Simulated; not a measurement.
Run report: BN, single-point calculation

The run: single-point calculation of BN (P6₃/mmc, 4 atoms in the cell). Method and program: DFT r2SCAN, scalar-relativistic, plane waves, PAW, no spin polarisation.

The structure derives from an entry of the Crystallography Open Database.

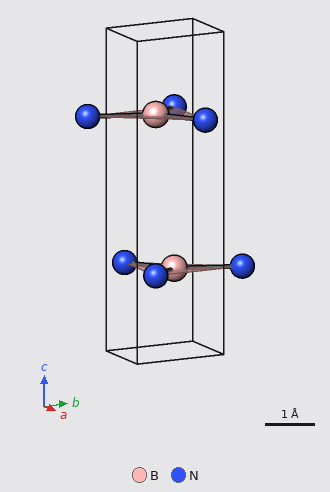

Fig. 1: The input geometry (polyhedral view of the cell of the calculation, seen slightly off an axis; polyhedra are completed across the faces of the cell). An atom can appear more than once, as a periodic image.

The input:
```yaml
crystal:
  lattice:
    - [2.5039917043, 0.0, 0.0]
    - [-1.2519958522, 2.1685204268, 0.0]
    - [0.0, 0.0, 6.6612]
  atoms:
    - { symbol: B, position: [0.3333333333, 0.6666666667, 0.25] }
    - { symbol: B, position: [0.6666666667, 0.3333333333, 0.75] }
    - { symbol: "N", position: [0.3333333333, 0.6666666667, 0.75] }
    - { symbol: "N", position: [0.6666666667, 0.3333333333, 0.25] }
basis:
  ecutwfc: 500
kpoints:
  mp_grid: { grid: [12, 12, 4] }
hamiltonian:
  xc: r2scan
scf:
  occupations: { method: gaussian, width: 0.1 }
output:
  forces: true
  stress: true
  eigenvalues: true
```

Run on 2 threads of Intel Xeon @ 2.50GHz (Skylake/Cascade Lake), 189 GiB of memory available, shared host.

Launch command:
```bash
dft run input.yaml --threads 2 --pin off --max-ram 5120MiB --backend cpu --events-out ev --progress --plain --runs-dir out
```

What the program printed:
```
Engine: dft, x86_64-unknown-linux-gnu
Pseudopotentials: kind: paw
Pseudopotential: B, paw, valence charge 3, recommended cutoff 500 eV (meta_gga), B.paw
Pseudopotential: N, paw, valence charge 5, recommended cutoff 500 eV (meta_gga), N.paw
Functional definition: r2SCAN
  parameter k0 = 0.174
  parameter k1 = 0.065
  parameter a1 = 4.9479
  exchange = r2scan_x(k0 = k0, k1 = k1, a1 = a1)
  correlation = r2scan_c
Crystal: 4 atoms, lattice volume = 36.170 Å³
Basis set: ecut = 500 eV, 907 PW (Γ), exchange–correlation on 80×80×200 points (64 copies of the dense FFT grid, shifted against one another)
Bands: 12, of which v1, the nominal top of the filled ones, is band 8 counted from 1 (7 counted from 0)
Symmetry: 24 space group operations
Space group: P63/mmc (ITA 194), of the structure as read, at distance tolerance 3.3e-5 Å
k-points: 57 of 576
Non-local potential: B, projectors of the file, l = 0: 2, l = 1: 2, l = 2: 1
Non-local potential: N, projectors of the file, l = 0: 2, l = 1: 2, l = 2: 1
PAW form: soft (Blöchl's): semilocal exchange-correlation on the pseudo side does not see the compensation charge
PAW frozen core: B, regenerated for the run's functional (the file was generated under x = pbe(κ = 0.804, μ = 0.2195149727645171), c = pbe(β = 0.06672455060314922))
PAW frozen core: N, regenerated for the run's functional (the file was generated under x = pbe(κ = 0.804, μ = 0.2195149727645171), c = pbe(β = 0.06672455060314922))
PAW one-centre angular grid: B, 302 points (default); XC on 160 Gauss nodes
PAW one-centre angular grid: N, 302 points (default); XC on 160 Gauss nodes
Initial density: superposition of atomic densities (neutral atoms: chi_scale 0, normalization atom), corrected by the library's trained network
Initial wavefunctions: pseudopotential atomic-orbital guess
Functional: x = r2scan, c = r2scan; τ floored in thin density (d = 2e-4 eV/Å³)
SCF iter   1: F=—  HF=-1088.116132 eV  |F-HF|=—  |Δ(HF+E_count)|=         —  Δρ=8.62e-3  dr2=1.96e-2  dr2_τ=6.87e-1  ethr=1.77e-3  ⟨swp⟩=6.5  Hψ=4233  notcnv=0
preconditioner: auto → none  [insulator: Δε(μ)=4.862 eV  Ē_g=16.843 eV  σ=0.100 eV  W_gap=1.00  n_scr=4 (ndim 8)  ℏωp=24.7 eV  f_vac=0.023  D(μ)=0.00/eV (n_scr^D=0)  ε∞_Penn≈3.2]
SCF iter   2: F=—  HF=-1088.246192 eV  |F-HF|=—  |Δ(HF+E_count)|=   1.30e-1  Δρ=5.12e-3  dr2=4.15e-3  dr2_τ=3.06e-4  ethr=1.23e-4  ⟨swp⟩=2.0  Hψ=1826  notcnv=0
SCF iter   3: F=—  HF=-1088.245934 eV  |F-HF|=—  |Δ(HF+E_count)|=   2.58e-4  Δρ=9.00e-4  dr2=2.14e-4  dr2_τ=1.05e-4  ethr=2.59e-5  ⟨swp⟩=2.2  Hψ=1153  notcnv=0
SCF iter   4: F=—  HF=-1088.245916 eV  |F-HF|=—  |Δ(HF+E_count)|=   1.82e-5  Δρ=2.83e-4  dr2=2.06e-5  dr2_τ=1.74e-6  ethr=1.34e-6  ⟨swp⟩=2.0  Hψ=1084  notcnv=0
SCF iter   5: F=—  HF=-1088.245912 eV  |F-HF|=—  |Δ(HF+E_count)|=   4.30e-6  Δρ=1.03e-4  dr2=2.32e-6  dr2_τ=2.29e-7  ethr=1.29e-7  ⟨swp⟩=2.0  Hψ=1103  notcnv=0
SCF iter   6: F=—  HF=-1088.245913 eV  |F-HF|=—  |Δ(HF+E_count)|=   6.49e-7  Δρ=4.07e-5  dr2=4.03e-7  dr2_τ=8.61e-9  ethr=1.45e-8  ⟨swp⟩=2.1  Hψ=1029  notcnv=0
SCF iter   7: F=-1088.245913 eV  HF=-1088.245913 eV  |F-HF|=1.60e-10  |Δ(HF+E_count)|=   4.11e-8  Δρ=5.07e-6  dr2=4.74e-9  dr2_τ=3.42e-10  ethr=6.25e-10  ⟨swp⟩=5.7  Hψ=3304  notcnv=0
SCF 1 converged in 7 iterations: F = -1088.245913 eV  dr2 = 4.74e-9
  greatest PAW one-centre occupation: 0.805 electrons in one spin orbital (limit 2), on the N atom at site 3 (counted from 0), in its partial waves of l = 0
```

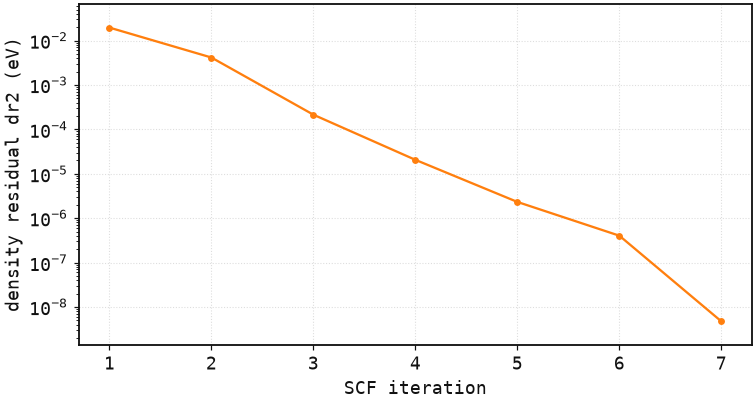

Fig. 2: Convergence of the self-consistent field: density residual dr2 against the SCF iteration. The residual falls at every step.

```
SCF converged after 7 iterations
Free energy (F): -1088.245913 eV
Harris-Foulkes:  -1088.245913 eV  (|F-HF|=1.60e-10)
Internal energy: -1088.245913 eV  (E = F + TS)
E sigma→0 (E₀):  -1088.245913 eV
Fermi energy:    6.862117 eV
--- Per-component energies (eV) ---
  E_band       = -48.261661
  E_kinetic    = 367.070244
  E_local      = -695.104071  (includes V_loc(G=0)·N_el)
  E_nonlocal   = 114.066963
  E_hartree    = 225.320840
  E_xc         = -181.988362
  E_vxc        = -252.358478  (∫ρ·V_xc dr)
  E_paw        = -419.640272  (= ΣΔE_a)
  E_vpaw       = -47.008452  (= ΣTr[D̂ρ^β])
  E_aug_tail   = 0.000045  (compensation charges beyond the density's cutoff)
  E_vtau       = 14.431094  (kinetic-family band-sum trace: ∫τ·v_τ [+ j·A + Jᵃ·Aᵃ] dr)
  E_ewald      = -497.875287
  E_core_change = -0.096013  (= ΣΔE_core)
  E_smearing   = -0.000000  (= −TS)
  E_closure    = -0.000000  (closes the sum)
  Σ components = -1088.245913   (vs F -1088.245913, Δ=0.00e0)
--- Forces (eV/Å), atoms counted from 1 ---
  atom   1  B     -0.00000000    -0.00000000     0.00000000
  atom   2  B     -0.00000000     0.00000000     0.00000000
  atom   3  N      0.00000000    -0.00000000     0.00000000
  atom   4  N     -0.00000000     0.00000000     0.00000000
  max |Σ_I F_I| component: 1.48e-16 eV/Å
--- Stress (GPa, compression-positive) ---
       -1.343292      -0.000000       0.000000
       -0.000000      -1.343292       0.000000
        0.000000       0.000000       0.842512
  P = ⅓ Tr σ = -0.6147 GPa (-6.147 kbar)
--- Band table (eV; the first three rows and the last of 57) ---
  k-point 0: bands = ["-14.3438", "-14.0602", "-1.9268", "0.2212", "3.0931", "3.0931", "3.1309", "3.1309", "10.0533", "15.4750", "16.8146", "16.8146"]
  k-point 1: bands = ["-14.3043", "-14.1040", "-1.6649", "-0.1667", "3.0986", "3.0986", "3.1253", "3.1253", "10.7786", "14.4559", "16.8331", "16.8331"]
  k-point 2: bands = ["-14.2062", "-14.2062", "-0.9748", "-0.9748", "3.1120", "3.1120", "3.1120", "3.1120", "12.5237", "12.5237", "16.8784", "16.8784"]
  k-point 56: bands = ["-10.4422", "-10.4422", "-3.6879", "-3.6879", "-3.0284", "-3.0284", "4.4421", "4.4421", "9.7372", "9.7372", "16.9674", "16.9674"]
```

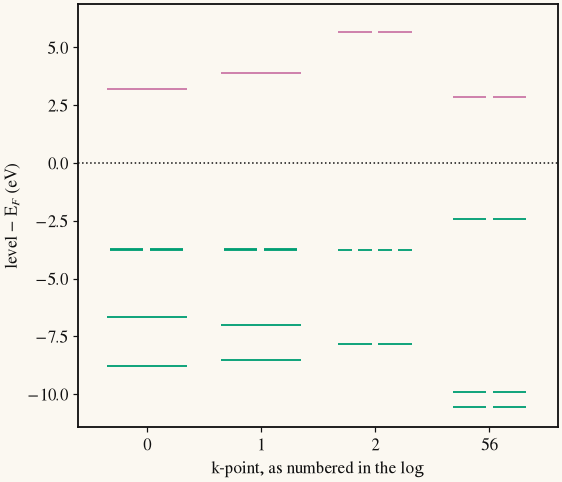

Fig. 3: Kohn–Sham levels near the Fermi level (dotted) at the few k-points that the log prints; levels within 0.02 eV of each other stand side by side. Among these points the highest filled and lowest empty levels are 5.30 eV apart; the gap on the full mesh, 4.84 eV, has an edge at a point that isn't printed.

Summary:

| quantity | value |
| --- | --- |
| outcome | converged |
| space group (tolerance 0.01 Å) | P6₃/mmc (194) |
| electrons treated | 16 |
| free energy | −1088.2459 eV |
| Fermi energy | 6.862 eV |
| gap on the k-point mesh | 4.84 eV |
| pressure | −0.61 GPa |
| largest force (length of the vector) | under 0.001 eV/Å |
| wall time | 4.1 s (CPU time 7.4 s) |
| peak memory | 0.42 GiB |
